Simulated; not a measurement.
# CH₆F₂Si₂: one molecule under many settings, part 2 of 2

Gaussian basis; the settings change from run to run. Earlier steps stand in the parts before.

### Step 8. SPW92/6-31G

Options: charge +1, multiplicity 2, atoms shaken by 0.03 Å, finite nuclei, the search for lower states set to off.

The input, in.yaml:

```yaml
crystal:
  periodic: [false, false, false]
  atoms:
    - {symbol: C, position_ang: [-1.027113, -1.296802, 0.562498]}
    - {symbol: Si, position_ang: [0.485796, -0.577554, -0.201330]}
    - {symbol: F, position_ang: [1.750134, -1.050283, 0.677555]}
    - {symbol: F, position_ang: [0.661526, -1.229405, -1.601937]}
    - {symbol: Si, position_ang: [0.550213, 1.687369, -0.444008]}
    - {symbol: H, position_ang: [-0.977289, -2.431101, 0.695403]}
    - {symbol: H, position_ang: [-1.078053, -0.934948, 1.623339]}
    - {symbol: H, position_ang: [-1.932184, -1.024936, 0.071587]}
    - {symbol: H, position_ang: [0.521828, 2.413187, 0.949260]}
    - {symbol: H, position_ang: [1.834961, 2.074674, -1.089156]}
    - {symbol: H, position_ang: [-0.595834, 2.209080, -1.260116]}
basis:
  gaussian: {orbitals: 6-31G, nuclear_model: gaussian}
total_charge: 1
magnetization: {spin_polarized: true, initial_magnetization: 1}
hamiltonian: {xc: {name: SPW92}}
scf: {lower_state_search: off}
output: {forces: true}
```

The run is started by

```bash
dft run in.yaml --threads 4 --pin off --events-out ev --progress --plain --max-ram 10444MiB
```

What it wrote:

```text
Functional definition: SPW92
  name "SPW92"
  cite "Dirac, Proc. Camb. Phil. Soc. 26, 376 (1930) doi:10.1017/S0305004100016108"
  cite "Slater, Phys. Rev. 81, 385 (1951) doi:10.1103/PhysRev.81.385"
  cite "Perdew & Wang, Phys. Rev. B 45, 13244 (1992) doi:10.1103/PhysRevB.45.13244"
  exchange = slater_x
  correlation = pw_c
these checks for a lower state are left out or cut short: stability, starts, cluster_reference, orbital_swaps, neighbouring_geometries, increment
749 factors; integrals over basis functions are off by at most 2.0e-4 eV
mean field evaluation 1: about -22183.1084 eV, gradient 6.8e1 eV
mean field evaluation 2: about -21889.6028 eV, gradient 2.4e2 eV
mean field evaluation 4: about -22196.3245 eV, gradient 4.0e1 eV
mean field evaluation 8: about -22202.9296 eV, gradient 5.9e-1 eV
mean field evaluation 16: about -22202.9183 eV, gradient 1.5e-3 eV
mean field -22202.91829575 eV, -815.9421976904 hartree, gradient 4.2e-6 eV, S^2 0.750545; 0 other end points of the search recorded, 0 dependent functions left out
the calculation of the forces begins
reference -22202.91833317 eV, -815.9421990653 hartree; 29, 28 occupied and 36, 37 virtual orbitals, 749 factors
Total energy: -22202.91833317 eV, -815.9421990653 hartree
Atom 0 at    -1.027113    -1.296802     0.562498 Å, force    -0.461635    -1.073605     2.673405 eV/Å
Atom 1 at     0.485796    -0.577554    -0.201330 Å, force    -1.429108     0.029367     2.826423 eV/Å
Atom 2 at     1.750134    -1.050283     0.677555 Å, force     1.901484    -0.318103     1.372513 eV/Å
Atom 3 at     0.661526    -1.229405    -1.601937 Å, force     0.602376    -1.723469    -4.709846 eV/Å
Atom 4 at     0.550213     1.687369    -0.444008 Å, force    -0.201853     3.413663     0.771664 eV/Å
Atom 5 at    -0.977289    -2.431101     0.695403 Å, force     0.510796     0.862875    -0.752644 eV/Å
Atom 6 at    -1.078053    -0.934948     1.623339 Å, force     0.016018     0.180452    -0.396247 eV/Å
Atom 7 at    -1.932184    -1.024936     0.071587 Å, force    -1.089030     0.399238    -0.864951 eV/Å
Atom 8 at     0.521828     2.413187     0.949260 Å, force    -0.088847    -0.878601    -0.461368 eV/Å
Atom 9 at     1.834961     2.074674    -1.089156 Å, force     0.544275    -0.458572    -0.310174 eV/Å
Atom 10 at    -0.595834     2.209080    -1.260116 Å, force    -0.304476    -0.433245    -0.148775 eV/Å
Dipole moment:    -0.695215     0.576663     0.280112 e Å
Checks for a lower state left out: stability, starts, cluster_reference, orbital_swaps, neighbouring_geometries, increment
```

Run time: 0.8 s. Hardware: 4 threads of Arm Neoverse V1, shared host.

Largest force 5.051 eV/Å, ⟨S²⟩ 0.751.

### Step 9. B3LYP/x2c-TZVPPall

This run has charge -1, multiplicity 2, high accuracy, the search for lower states set to full.

The input, in.yaml:

```yaml
crystal:
  periodic: [false, false, false]
  atoms:
    - {symbol: C, position_ang: [-1.040910, -1.282707, 0.621380]}
    - {symbol: Si, position_ang: [0.477066, -0.598187, -0.178168]}
    - {symbol: F, position_ang: [1.752026, -1.067518, 0.662920]}
    - {symbol: F, position_ang: [0.634762, -1.260733, -1.623640]}
    - {symbol: Si, position_ang: [0.568711, 1.732095, -0.419942]}
    - {symbol: H, position_ang: [-0.976878, -2.372396, 0.681361]}
    - {symbol: H, position_ang: [-1.157021, -0.888945, 1.633799]}
    - {symbol: H, position_ang: [-1.932883, -1.021907, 0.047019]}
    - {symbol: H, position_ang: [0.480030, 2.375576, 0.918359]}
    - {symbol: H, position_ang: [1.839501, 2.135370, -1.075707]}
    - {symbol: H, position_ang: [-0.579103, 2.192550, -1.246680]}
basis:
  gaussian: {orbitals: x2c-TZVPPall}
total_charge: -1
magnetization: {spin_polarized: true, initial_magnetization: 1}
hamiltonian: {xc: {name: B3LYP}}
accuracy: high
scf: {lower_state_search: full}
output: {forces: true}
```

The command is unchanged.

What it wrote:

```text
Functional definition: B3LYP
  name "B3LYP"
  cite "Stephens, Devlin, Chabalowski & Frisch, J. Phys. Chem. 98, 11623 (1994) doi:10.1021/j100096a001"
  cite "Becke, Phys. Rev. A 38, 3098 (1988) doi:10.1103/PhysRevA.38.3098"
  cite "Lee, Yang & Parr, Phys. Rev. B 37, 785 (1988) doi:10.1103/PhysRevB.37.785"
  cite "Vosko, Wilk & Nusair, Can. J. Phys. 58, 1200 (1980) doi:10.1139/p80-159"
  parameter a0 = 0.2
  parameter ax = 0.72
  parameter ac = 0.81
  exchange = (1 - a0 - ax)*slater_x + ax*b88_x + a0*exact_x
  correlation = (1 - ac)*vwn_rpa_c + ac*lyp_c
4539 factors; integrals over basis functions are off by at most 2.7e-8 eV
mean field evaluation 1: about -22363.5497 eV, gradient 3.4e1 eV
mean field evaluation 2: about -22363.7025 eV, gradient 3.4e1 eV
mean field evaluation 4: about -22369.1190 eV, gradient 4.9e0 eV
mean field evaluation 8: about -22369.2558 eV, gradient 5.2e-1 eV
mean field evaluation 16: about -22369.2580 eV, gradient 6.2e-3 eV
mean field evaluation 32: about -22369.2580 eV, gradient 2.1e-4 eV
mean field evaluation 64: about -22369.2298 eV, gradient 1.9e-1 eV
mean field evaluation 96: about -22363.0377 eV, gradient 3.3e1 eV
mean field evaluation 128: about -22369.0817 eV, gradient 7.3e-1 eV
mean field evaluation 160: about -22369.2580 eV, gradient 3.6e-5 eV
mean field evaluation 192: about -22369.2572 eV, gradient 1.1e-1 eV
mean field evaluation 224: about -22369.0872 eV, gradient 9.7e-1 eV
mean field evaluation 256: about -22249.4485 eV, gradient 1.7e2 eV
mean field evaluation 288: about -22369.2580 eV, gradient 7.7e-5 eV
mean field evaluation 320: about -22162.6477 eV, gradient 2.0e2 eV
mean field evaluation 352: about -22369.2580 eV, gradient 4.8e-3 eV
mean field evaluation 384: about -22369.2580 eV, gradient 1.0e-7 eV
mean field evaluation 416: about -22369.2551 eV, gradient 7.9e-2 eV
mean field -22369.25801407 eV, -822.0550695894 hartree, gradient 4.3e-8 eV, S^2 0.751908; 16 other end points of the search recorded, 0 dependent functions left out
the calculation of the forces begins
reference -22369.25806156 eV, -822.0550713348 hartree; 30, 29 occupied and 231, 232 virtual orbitals, 4539 factors
Total energy: -22369.25806156 eV, -822.0550713348 hartree
Relativity: scalar
Atom 0 at    -1.040910    -1.282707     0.621380 Å, force    -0.030025    -0.539916     0.060030 eV/Å
Atom 1 at     0.477066    -0.598187    -0.178168 Å, force    -0.978477     3.303575     0.201890 eV/Å
Atom 2 at     1.752026    -1.067518     0.662920 Å, force     0.657643    -0.741122     0.737618 eV/Å
Atom 3 at     0.634762    -1.260733    -1.623640 Å, force    -0.126468    -0.880793    -0.861787 eV/Å
Atom 4 at     0.568711     1.732095    -0.419942 Å, force    -0.637660    -1.936225     0.470651 eV/Å
Atom 5 at    -0.976878    -2.372396     0.681361 Å, force    -0.314850    -1.022341     0.239230 eV/Å
Atom 6 at    -1.157021    -0.888945     1.633799 Å, force     0.021216     0.037049    -0.181050 eV/Å
Atom 7 at    -1.932883    -1.021907     0.047019 Å, force     0.149980     0.060732     0.086551 eV/Å
Atom 8 at     0.480030     2.375576     0.918359 Å, force     0.389128     0.246103     0.031935 eV/Å
Atom 9 at     1.839501     2.135370    -1.075707 Å, force     0.673713     1.265595    -0.431966 eV/Å
Atom 10 at    -0.579103     2.192550    -1.246680 Å, force     0.195800     0.207344    -0.353102 eV/Å
Dipole moment:     0.029013    -0.466090     0.025562 e Å
```

Run time: 3.7 min. Hardware: 4 threads of Arm Neoverse V1, shared host; peak memory 2.4 GiB.

Largest force 3.451 eV/Å, ⟨S²⟩ 0.752.

### Step 10. B3LYP/x2c-TZVPPall

This run has a point charge of 0.50 e beside it.

Changes to in.yaml since step 9:

```diff
@@ -15,8 +15,3 @@
 basis:
-  gaussian: {orbitals: x2c-TZVPPall}
-total_charge: -1
-magnetization: {spin_polarized: true, initial_magnetization: 1}
+  gaussian: {orbitals: x2c-TZVPPall, point_charges: [{charge: 0.50, position_ang: [6.448, 0.467, 0.048]}]}
 hamiltonian: {xc: {name: B3LYP}}
-accuracy: high
-scf: {lower_state_search: full}
-output: {forces: true}
```

The command is unchanged.

What it wrote:

```text
Functional definition: B3LYP
  name "B3LYP"
  cite "Stephens, Devlin, Chabalowski & Frisch, J. Phys. Chem. 98, 11623 (1994) doi:10.1021/j100096a001"
  cite "Becke, Phys. Rev. A 38, 3098 (1988) doi:10.1103/PhysRevA.38.3098"
  cite "Lee, Yang & Parr, Phys. Rev. B 37, 785 (1988) doi:10.1103/PhysRevB.37.785"
  cite "Vosko, Wilk & Nusair, Can. J. Phys. 58, 1200 (1980) doi:10.1139/p80-159"
  parameter a0 = 0.2
  parameter ax = 0.72
  parameter ac = 0.81
  exchange = (1 - a0 - ax)*slater_x + ax*b88_x + a0*exact_x
  correlation = (1 - ac)*vwn_rpa_c + ac*lyp_c
1450 factors; their error is unknown
mean field evaluation 1: about -22362.5759 eV, gradient 6.8e1 eV
mean field evaluation 2: about -22356.4151 eV, gradient 9.0e1 eV
mean field evaluation 4: about -22370.8902 eV, gradient 4.3e0 eV
mean field evaluation 8: about -22370.9300 eV, gradient 2.4e-2 eV
mean field evaluation 16: about -22370.9553 eV, gradient 2.8e-5 eV
mean field -22370.95533082 eV, -822.1174448296 hartree, gradient 2.8e-5 eV, S^2 0.000000; 0 other end points of the search recorded, 0 dependent functions left out
reference -22370.95561644 eV, -822.1174553259 hartree; 29, 29 occupied and 232, 232 virtual orbitals, 1450 factors
Total energy: -22370.95561644 eV, -822.1174553259 hartree
Relativity: scalar
```

Run time: 2.9 s. Hardware: 4 threads of Arm Neoverse V1, shared host; peak memory 0.54 GiB.

### Step 11. The runs in one table

| level | charge | multiplicity | geometry | functions | energy (eV) | time |
| --- | --- | --- | --- | --- | --- | --- |
| RPA/6-31G | 1 | 2 | relaxed | 65 | -22300.899 | 2.1 s |
| B97M-V/def2-TZVPP | 0 | 1 | scaled | 261 | -22324.641 | 6.5 s |
| revPBE/def2-SVPD | 0 | 1 | relaxed | 162 | -22312.246 | 1.8 s |
| B2GP-PLYP/def2-SVPD | 0 | 1 | relaxed | 162 | -22302.181 | 6 s |
| RPBE/cc-pVTZ | 0 | 1 | shaken | 242 | -22329.596 | 1.9 s |
| B2GP-PLYP/cc-pVDZ | 0 | 1 | relaxed | 108 | -22311.191 | 1.8 s |
| SPW92/6-31G | 1 | 2 | shaken | 65 | -22202.918 | 0.8 s |
| B3LYP/x2c-TZVPPall | -1 | 2 | relaxed | 261 | -22369.258 | 3.7 min |
| B3LYP/x2c-TZVPPall | 0 | 1 | relaxed, point charge | 261 | -22370.956 | 2.9 s |

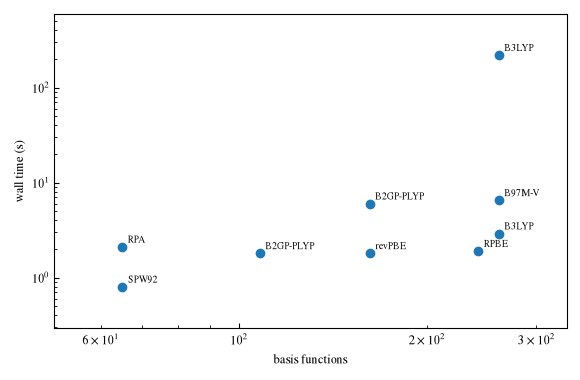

Wall time against the number of basis functions (shared host).

### Step 12. What came out

What follows sums up all 2 parts.

| quantity | value |
| --- | --- |
| runs | 9 |
| quickest | SPW92/6-31G, 0.8 s |
| slowest | B3LYP/x2c-TZVPPall, 3.7 min |
| spread of total energies, same state and geometry | 10.1 eV |
| dipole, same state and geometry | 2.04 to 2.14 D |

B3LYP/x2c-TZVPPall took 274 times as long as SPW92/6-31G. The jobs differ in tasks and options as well as level. The totals spread over 10 eV; they can't be compared across methods or bases. At the PBE0-D4/def2-TZVP geometry and in the same state, runs without warnings or point charges leave forces up to 2.17 eV/Å (revPBE/def2-SVPD), against 2.4 eV/Å where the atoms were moved.
